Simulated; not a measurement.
# How many bands does the GW gap of SiS2 (layers cut from the bulk crystal) need?

How do accuracy and time trade against each other in G0W0 on SiS2 (layers cut from the bulk crystal)?

Method: G0W0 on PBEsol, plane waves, PAW; PAW set soft_1.

**1. The structure**

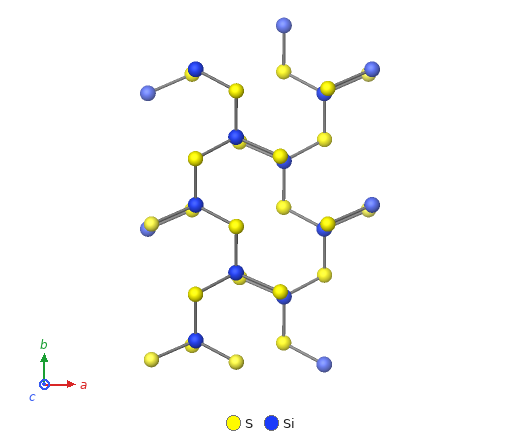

The cell as given, from above (sulfur yellow, silicon blue). 1×2×1 cells are drawn. Some periodic images of atoms are drawn too.

The cell holds 12 atoms: 8 S and 4 Si. Cell: a = 7.535 Å, b = 5.792 Å, c = 29.600 Å, α = 90.0°, β = 90.0°, γ = 90.0°. It derives from SiS2. Vacuum lies along c.

The structure was relaxed with PBEsol-D3(BJ). The runs that relaxed it are not among those shown. The Coulomb interaction is cut off across the vacuum.

**2. 434 empty bands, screening to 28 eV**

Now the one-shot GW correction: screening in the RPA, then the self-energy of the levels asked for. This step takes PAW set soft_1 files.

Contents of input.yaml:

```yaml
crystal:
  lattice:
    - [7.535105924, 0.0, 0.0]
    - [0.0, 5.7924279103, 0.0]
    - [0.0, 0.0, 29.6]
  atoms:
    - { symbol: S, position: [0.6343013665, 0.0065079248, 0.4462796745] }
    - { symbol: S, position: [0.8656986335, 0.5065079248, 0.4462796745] }
    - { symbol: S, position: [0.1152475118, 0.9884982875, 0.4544088449] }
    - { symbol: S, position: [0.3847524882, 0.4884982875, 0.4544088449] }
    - { symbol: Si, position: [0.864458159, 0.8471403205, 0.4739566367] }
    - { symbol: Si, position: [0.635541841, 0.3471403205, 0.4739566367] }
    - { symbol: Si, position: [0.364458159, 0.5241198995, 0.5260433633] }
    - { symbol: Si, position: [0.135541841, 0.0241198995, 0.5260433633] }
    - { symbol: S, position: [0.8847524882, 0.8827619325, 0.5455911551] }
    - { symbol: S, position: [0.6152475118, 0.3827619325, 0.5455911551] }
    - { symbol: S, position: [0.1343013665, 0.3647522952, 0.5537203255] }
    - { symbol: S, position: [0.3656986335, 0.8647522952, 0.5537203255] }
  periodic: [true, true, false]
kpoints:
  mp_grid: { grid: [2, 2, 1] }
hamiltonian:
  xc: pbesol
  pseudopotentials: { kind: paw, paw: { folder: soft_1 }, xc_functional: pbe }
scf:
  occupations: { method: fixed }
gw:
  n_empty_bands: 434
  ecut_chi: 28
  qp_bands: [v4, c4]
  qp_kpoints: band_edges
  screening: { model: contour_deformation }
```

Started as:

```
$ dft run input.yaml --threads 4 --pin off --max-ram 17510MiB --backend cpu --events-out ev --progress --plain --runs-dir out
```

Numbers of over 12 decimals in the logs are rounded to 6 here.

What it wrote:

```text
Engine: dft, x86_64-unknown-linux-gnu
Pseudopotentials: kind: paw
Pseudopotential: S, paw, valence charge 6, recommended cutoff 420 eV (normal), soft_1/S.paw
Pseudopotential: Si, paw, valence charge 4, recommended cutoff 420 eV (normal), soft_1/Si.paw
Functional definition: PBEsol
  exchange = pbesol_x
  correlation = pbesol_c
Crystal: 12 atoms, lattice volume = 1291.938 Å³
Basis set: ecut = 420 eV, 25253 PW (Γ)
Bands: 44, of which v1, the nominal top of the filled ones, is band 32 counted from 1 (31 counted from 0)
Symmetry: 4 space group operations
Space group: P21/c (ITA 14), of the structure as read, at distance tolerance 1.1e-4 Å
k-points: 4
Non-local potential: S, projectors of the file, l = 0: 2, l = 1: 2, l = 2: 1
Non-local potential: Si, projectors of the file, l = 0: 2, l = 1: 2, l = 2: 1
PAW form: soft (Blöchl's): semilocal exchange-correlation on the pseudo side does not see the compensation charge
PAW frozen core: S, regenerated for the run's functional, and the local potential with it (the file was generated under x = pbe(κ = 0.804, μ = 0.219515), c = pbe(β = 0.066725))
PAW frozen core: Si, regenerated for the run's functional, and the local potential with it (the file was generated under x = pbe(κ = 0.804, μ = 0.219515), c = pbe(β = 0.066725))
PAW one-centre angular grid: S, 110 points (default); XC on 64 Gauss nodes
PAW one-centre angular grid: Si, 110 points (default); XC on 64 Gauss nodes
Initial density: superposition of atomic densities (neutral atoms: chi_scale 0, normalization atom)
Initial wavefunctions: pseudopotential atomic-orbital guess
Functional: x = pbesol(κ = 0.804, μ = 0.123457), c = pbesol(β = 0.046)
SCF iter   1: F=—  HF=-9574.801862 eV  |F-HF|=—  |Δ(HF+E_count)|=         —  Δρ=2.01e-2  dr2=5.63e0  ethr=3.10e-3  ⟨swp⟩=8.8  Hψ=1054  notcnv=0  defer=37
preconditioner: auto → Resta (q_TF=auto, 1.653 Å⁻¹)  ε∞=1.6  [insulator: Δε(μ)=3.649 eV  Ē_g=10.511 eV  n_scr=98 (ndim 8)  ℏωp=8.3 eV  f_vac=0.750  ε∞_Penn≈1.6  vacuum switching on, ρ_ref=8.0e-3 e/Å³]
SCF iter   2: F=—  HF=-9573.069411 eV  |F-HF|=—  |Δ(HF+E_count)|=    1.73e0  Δρ=8.45e-3  dr2=5.96e-1  ethr=3.10e-3  ⟨swp⟩=3.2  Hψ=388  notcnv=0  defer=36
SCF iter   3: F=—  HF=-9572.947952 eV  |F-HF|=—  |Δ(HF+E_count)|=   1.21e-1  Δρ=2.32e-3  dr2=5.78e-2  ethr=9.31e-4  ⟨swp⟩=3.0  Hψ=326  notcnv=0  defer=40
SCF iter   4: F=—  HF=-9572.944561 eV  |F-HF|=—  |Δ(HF+E_count)|=   3.39e-3  Δρ=6.22e-4  dr2=1.45e-2  ethr=9.04e-5  ⟨swp⟩=4.8  Hψ=379  notcnv=0  defer=40
SCF iter   5: F=—  HF=-9572.941326 eV  |F-HF|=—  |Δ(HF+E_count)|=   3.23e-3  Δρ=1.36e-4  dr2=2.04e-4  ethr=2.26e-5  ⟨swp⟩=3.5  Hψ=337  notcnv=0  defer=40
SCF iter   6: F=—  HF=-9572.941443 eV  |F-HF|=—  |Δ(HF+E_count)|=   1.17e-4  Δρ=4.93e-5  dr2=2.37e-5  ethr=3.19e-7  ⟨swp⟩=3.2  Hψ=407  notcnv=0  defer=40
SCF iter   7: F=—  HF=-9572.941464 eV  |F-HF|=—  |Δ(HF+E_count)|=   2.16e-5  Δρ=8.15e-6  dr2=9.30e-7  ethr=3.71e-8  ⟨swp⟩=2.5  Hψ=323  notcnv=0  defer=40
SCF iter   8: F=—  HF=-9572.941465 eV  |F-HF|=—  |Δ(HF+E_count)|=   7.93e-7  Δρ=2.54e-6  dr2=1.49e-7  ethr=1.56e-10  ⟨swp⟩=28.2  Hψ=1693  notcnv=0
SCF iter   9: F=-9572.941465 eV  HF=-9572.941465 eV  |F-HF|=2.84e-9  |Δ(HF+E_count)|=   6.44e-9  Δρ=9.45e-7  dr2=1.47e-8  ethr=1.56e-10  ⟨swp⟩=3.5  Hψ=410  notcnv=0
SCF 1 converged in 9 iterations: F = -9572.941465 eV  dr2 = 1.47e-8
  greatest PAW one-centre occupation: 0.862 electrons in one spin orbital (limit 2), on the S atom at site 8 (counted from 0), in its partial waves of l = 0
NSCF: frozen V_eff on 4 k-points
G₀W₀ screening: q 1/4
[... further progress lines ...]
SCF converged after 9 iterations
Free energy (F): -9572.941465 eV
Harris-Foulkes:  -9572.941465 eV  (|F-HF|=2.84e-9)
Internal energy: -9572.941465 eV  (E = F + TS)
E sigma→0 (E₀):  -9572.941465 eV
Fermi energy:    -6.487097 eV
--- Per-component energies (eV) ---
  E_band       = -747.583204
  E_kinetic    = 1017.405692
  E_local      = -50109.165811  (includes V_loc(G=0)·N_el)
  E_nonlocal   = 366.022208
  E_hartree    = 24457.840901
  E_xc         = -928.865257
  E_vxc        = -853.001876  (∫ρ·V_xc dr)
  E_paw        = -6729.414774  (= ΣΔE_a)
  E_vpaw       = -84.523922  (= ΣTr[D̂ρ^β])
  E_aug_tail   = 0.000135  (compensation charges beyond the density's cutoff)
  E_ewald      = 22352.613604
  E_core_change = 0.621838  (= ΣΔE_core)
  E_smearing   = -0.000000  (= −TS)
  E_closure    = -0.000000  (closes the sum)
  Σ components = -9572.941465   (vs F -9572.941465, Δ=0.00e0)
--- Band table (eV) ---
  k-point 0: bands = [... 28 lower, -6.7666, -6.7602, -6.6459, -6.4939, -3.1033, -2.8643, -2.3670, -2.1745, ... 8 higher]
  k-point 1: bands = [... 28 lower, -6.7246, -6.7246, -6.6291, -6.6291, -3.2575, -3.2575, -2.6242, -2.6242, ... 8 higher]
  k-point 2: bands = [... 28 lower, -7.0611, -7.0611, -6.7900, -6.7900, -2.5768, -2.5768, -2.0316, -2.0316, ... 8 higher]
  k-point 3: bands = [... 28 lower, -6.8472, -6.8472, -6.4871, -6.4871, -2.4481, -2.4481, -2.3251, -2.3251, ... 8 higher]
  ° read free of the cell's end (the report's vacuum.weakly_bound_levels)
--- G₀W₀: contour deformation, 5 samples at zero and on the imaginary axis and 1 off it, 4 q-points, 434 empty bands' worth ---
  eigenvalues of the whole cell's RPA ε∞ on this k-mesh (on a slab, of 1 + 4πα/V) = 1.1493, 1.7868, 1.9296; static W/v taken at q = 0 is 0.672270
  gw.qp_kpoints: band_edges: 4 of 4 stored k-points solved, in 1 pass; an edge of the gap read off the rows below is read off those points alone
    ik  band        ε_KS         Σx   Σc(E_QP)       V_xc       Z   E_QP_lin       E_QP  E_QP is
     0    29     -6.7666   -17.7039     2.5013   -14.5178  0.7741    -7.4601    -7.4515  root
     0    30     -6.7602   -18.0313     2.4526   -14.9475  0.7767    -7.3983    -7.3914  root
     0    31     -6.6459   -18.2212     2.3083   -15.3724  0.7814    -7.1911    -7.1864  root
     0    32     -6.4939   -18.0416     2.4700   -14.9608  0.7764    -7.1112    -7.1047  root
     0    33     -3.1033    -6.9586    -3.0708   -11.4029  0.8052    -1.6994    -1.7298  root
     0    34     -2.8643    -7.8563    -3.0682   -12.3998  0.8017    -1.3520    -1.3890  root
     0    35     -2.3670    -8.7356    -3.3163   -13.6849  0.7976    -0.6836    -0.7339  root
     0    36     -2.1745    -8.4384    -3.2853   -13.2002  0.8074    -0.6594    -0.6979  root
     1    29     -6.7246   -17.8339     2.5243   -14.6335  0.7742    -7.4089    -7.4006  root
     1    30     -6.7246   -17.8339     2.5243   -14.6335  0.7742    -7.4089    -7.4006  root
     1    31     -6.6291   -17.9924     2.4821   -14.8777  0.7750    -7.2688    -7.2617  root
     1    32     -6.6291   -17.9924     2.4821   -14.8777  0.7750    -7.2688    -7.2617  root
     1    33     -3.2575    -7.4186    -3.1631   -12.0258  0.8042    -1.7798    -1.8134  root
     1    34     -3.2575    -7.4186    -3.1631   -12.0258  0.8042    -1.7798    -1.8134  root
     1    35     -2.6242    -8.4116    -3.1236   -13.0885  0.8001    -1.0277    -1.0710  root
     1    36     -2.6242    -8.4116    -3.1236   -13.0885  0.8001    -1.0277    -1.0710  root
     2    29     -7.0611   -17.6736     2.4762   -14.5404  0.7737    -7.7260    -7.7180  root
     2    30     -7.0611   -17.6736     2.4762   -14.5404  0.7737    -7.7260    -7.7180  root
     2    31     -6.7900   -17.5504     2.4863   -14.3782  0.7730    -7.4846    -7.4759  root
     2    32     -6.7900   -17.5504     2.4863   -14.3782  0.7730    -7.4846    -7.4759  root
     2    33     -2.5768    -7.6908    -3.1951   -12.3897  0.7999    -1.0322    -1.0729  root
     2    34     -2.5768    -7.6908    -3.1951   -12.3897  0.7999    -1.0322    -1.0729  root
     2    35     -2.0316    -8.7598    -3.2824   -13.6928  0.7943    -0.3261    -0.3810  root
     2    36     -2.0316    -8.7598    -3.2824   -13.6928  0.7943    -0.3261    -0.3810  root
     3    29     -6.8472   -17.8169     2.4829   -14.6716  0.7749    -7.5174    -7.5095  root
     3    30     -6.8472   -17.8169     2.4829   -14.6716  0.7749    -7.5174    -7.5095  root
     3    31     -6.4871   -17.9532     2.4812   -14.8279  0.7759    -7.1386    -7.1313  root
     3    32     -6.4871   -17.9532     2.4812   -14.8279  0.7759    -7.1386    -7.1313  root
     3    33     -2.4481    -8.0248    -3.1558   -12.7134  0.8006    -0.8720    -0.9154  root
     3    34     -2.4481    -8.0248    -3.1558   -12.7134  0.8006    -0.8720    -0.9154  root
     3    35     -2.3251    -8.0548    -3.3544   -13.0008  0.7975    -0.6856    -0.7336  root
     3    36     -2.3251    -8.0548    -3.3544   -13.0008  0.7975    -0.6856    -0.7336  root
```

The job ended after 85 s (4 threads of Intel Xeon 6975P-C (Granite Rapids), shared host; peak memory 6.6 GiB).

The column dr2 measures how far the density is from self-consistency, as an energy; F and HF (Harris–Foulkes) agree once it is small.

Numbers from this step:

* bands summed: 466
* plane waves in the screening matrix: 423
* q-points in the mesh: 4
* G0W0 gap on the mesh: 5.291 eV
* k of the valence top: 0, 0, 0
* k of the conduction bottom: 0, -0.5, 0
* starting gap on the mesh: 3.230 eV
* Z at the valence top: 0.7764
* Z at the conduction bottom: 0.8042
* least direct G0W0 gap on the computed points: 5.375 eV

The gap on the mesh goes from 3.23 eV to 5.29 eV, a correction of +2.06 eV. Between the two edge states, bare exchange in place of the xc potential would open the gap by 7.69 eV, and correlation takes back 5.63 eV.

**3. 1037 empty bands, screening to 50 eV**

Bands and screening cutoff are moved together, since each hides the error of the other.

Edit input.yaml of step 2 so:

```diff
@@ -26,5 +26,6 @@
   occupations: { method: fixed }
+  convergence: { dr2_threshold: 1.0e-10 }
 gw:
-  n_empty_bands: 434
-  ecut_chi: 28
+  n_empty_bands: 1037
+  ecut_chi: 50.0
   qp_bands: [v4, c4]
```

What it wrote:

```text
[...]
Crystal: 12 atoms, lattice volume = 1291.938 Å³
Basis set: ecut = 420 eV, 25253 PW (Γ)
Bands: 44, of which v1, the nominal top of the filled ones, is band 32 counted from 1 (31 counted from 0)
[... 1 set-up line as in the run before ...]
[...]
k-points: 4
[...]
SCF iter   1: F=—  HF=-9574.801862 eV  |F-HF|=—  |Δ(HF+E_count)|=         —  Δρ=2.01e-2  dr2=5.63e0  ethr=3.10e-3  ⟨swp⟩=8.8  Hψ=1054  notcnv=0  defer=37
[...]
SCF iter  11: F=-9572.941465 eV  HF=-9572.941465 eV  |F-HF|=2.55e-11  |Δ(HF+E_count)|=  7.33e-10  Δρ=4.95e-8  dr2=2.76e-11  ethr=1.00e-12  ⟨swp⟩=28.2  Hψ=1661  notcnv=0
SCF 1 converged in 11 iterations: F = -9572.941465 eV  dr2 = 2.76e-11
[...]
NSCF: frozen V_eff on 4 k-points
G₀W₀ screening: q 1/4
[... further progress lines ...]
SCF converged after 11 iterations
Free energy (F): -9572.941465 eV
[...]
Internal energy: -9572.941465 eV  (E = F + TS)
E sigma→0 (E₀):  -9572.941465 eV
Fermi energy:    -6.487076 eV
[...]
--- Band table (eV) ---
  k-point 0: bands = [... 28 lower, -6.7666, -6.7602, -6.6458, -6.4938, -3.1033, -2.8643, -2.3670, -2.1745, ... 8 higher]
  k-point 1: bands = [... 28 lower, -6.7246, -6.7246, -6.6291, -6.6291, -3.2575, -3.2575, -2.6242, -2.6242, ... 8 higher]
  k-point 2: bands = [... 28 lower, -7.0611, -7.0611, -6.7900, -6.7900, -2.5768, -2.5768, -2.0316, -2.0316, ... 8 higher]
  k-point 3: bands = [... 28 lower, -6.8472, -6.8472, -6.4871, -6.4871, -2.4481, -2.4481, -2.3251, -2.3251, ... 8 higher]
  ° read free of the cell's end (the report's vacuum.weakly_bound_levels)
[...]
bands read: the sum over 1069 bands ends inside a degenerate multiplet in 3 slots, whose members it reads at an even weight; the widest, k=1: bands 1069 to 1070 (counted from 1) at 1/2 each
[...]
0    29     -6.7666   -17.7039     2.2866   -14.5178  0.7647    -7.6813    -7.6661  root
     0    30     -6.7602   -18.0313     2.2256   -14.9475  0.7670    -7.6315    -7.6183  root
     0    31     -6.6458   -18.2212     2.0746   -15.3724  0.7714    -7.4299    -7.4200  root
     0    32     -6.4938   -18.0416     2.2305   -14.9608  0.7666    -7.3569    -7.3441  root
     0    33     -3.1033    -6.9586    -3.2894   -11.4030  0.7984    -1.9278    -1.9483  root
     0    34     -2.8643    -7.8563    -3.2768   -12.3998  0.7943    -1.5716    -1.5976  root
     0    35     -2.3670    -8.7356    -3.5516   -13.6850  0.7891    -0.9343    -0.9692  root
     0    36     -2.1745    -8.4385    -3.5030   -13.2003  0.7991    -0.8891    -0.9157  root
[...]
3    33     -2.4481    -8.0248    -3.3823   -12.7134  0.7926    -1.1121    -1.1419  root
     3    34     -2.4481    -8.0248    -3.3823   -12.7134  0.7926    -1.1121    -1.1419  root
     3    35     -2.3251    -8.0549    -3.6059   -13.0008  0.7894    -0.9530    -0.9851  root
     3    36     -2.3251    -8.0549    -3.6059   -13.0008  0.7894    -0.9530    -0.9851  root
```

Run time: 6.2 min. Hardware: 4 threads; peak memory 9.9 GiB.

Numbers from this step:

```yaml
bands_summed: 1069
plane_waves_in_the_screening_matrix: 1061
q_points_in_the_mesh: 4
g0w0_gap_on_the_mesh: 5.310 eV
k_of_the_valence_top: 0, 0, 0
k_of_the_conduction_bottom: 0, -0.5, 0
starting_gap_on_the_mesh: 3.230 eV
z_at_the_valence_top: 0.7666
z_at_the_conduction_bottom: 0.7973
least_direct_g0w0_gap_on_the_computed_points: 5.396 eV
```

Against the run with 2×2×1 mesh, 434 empty bands, screening to 28 eV, PAW set soft_1 files, the gap moves by +0.018 eV.

**4. Side by side**

Times are wall times on 4 threads of Intel Xeon 6975P-C (Granite Rapids), shared host, good to a factor of about two.

```csv
mesh,files,frequency,bands summed,cutoff (eV),start (eV),G0W0 (eV),time,host memory (GiB)
2×2×1,PAW set soft_1,contour deformation,466,28,3.230,5.291,85 s,6.6
2×2×1,PAW set soft_1,contour deformation,1069,50,3.230,5.310,6.2 min,9.9
```

How the two edges are built up, in eV (the quasiparticle level is the starting level plus Σx plus Σc less Vxc):

```csv
run,edge,start,Σx,Σc,Vxc,Z,QP
466 bands,valence top,-6.49,-18.04,2.47,-14.96,0.78,-7.10
466 bands,conduction bottom,-3.26,-7.42,-3.16,-12.03,0.80,-1.81
1069 bands,valence top,-6.49,-18.04,2.23,-14.96,0.77,-7.34
1069 bands,conduction bottom,-3.26,-7.42,-3.38,-12.03,0.80,-2.03
```

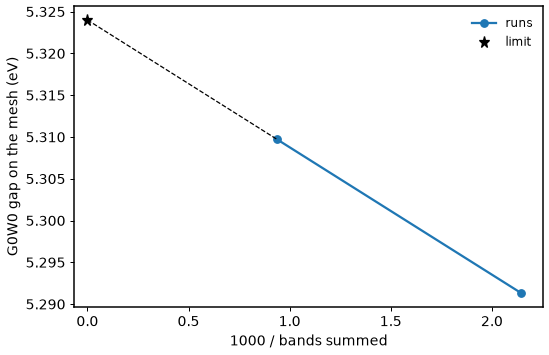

The gap against one over the number of bands; the dashed line carries the two highest rungs to the limit.

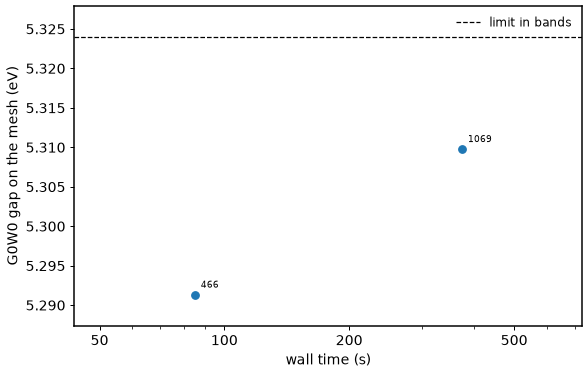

Result against wall time.

**5. Outcome**

- 466 bands, 28 eV: 5.291 eV
- 1069 bands, 50 eV: 5.310 eV
- estimated limit in bands and cutoff: 5.32 eV
- mesh and start: 2×2×1, PBEsol

**Reading.** A line in one over the bands through the two rungs gives 5.32 eV, +0.01 eV from the top rung; with two points alone it is an unchecked estimate. The rungs stand 0.03 eV (466 bands) and 0.01 eV (1069 bands) from it. From 466 to 1069 bands the gap moves by +0.02 eV while the time grows 4.4-fold. Σc changes by −0.24 eV at the valence top and −0.22 eV at the conduction bottom, so the levels themselves move more than the gap between them. The 2×2×1 mesh misses a band edge: over a band path and its finer mesh (run apart) the PBEsol gap is 3.16 eV, so the G0W0 gap over the zone may lie about 0.07 eV below its value on the mesh. Mesh or cutoff lie under what a gap needs, so these runs test behaviour and cost; their gaps are not to be quoted. The mesh in the plane is coarse for a sheet; gap and any exciton binding can still move on denser ones.

[Paths, hosts, dates, memory and timing lines, banners, echoed tables and standing remarks are left out of the program output.]

[Logs are printed without paths, hosts, clocks, repeated set-up lines and the standing remarks that a program may print on its own settings, such as how far it seeks lower states.]

[Runs of the session that timed out or met a known fault of the program may be left out.]

[Cells called generated may have been cut or substituted from an entry of the Crystallography Open Database or the Materials Project.]

[Hosts, paths, dates, database ids (printed as entryN), source tags and the programs' standing remarks are cut or masked in the printed files.]
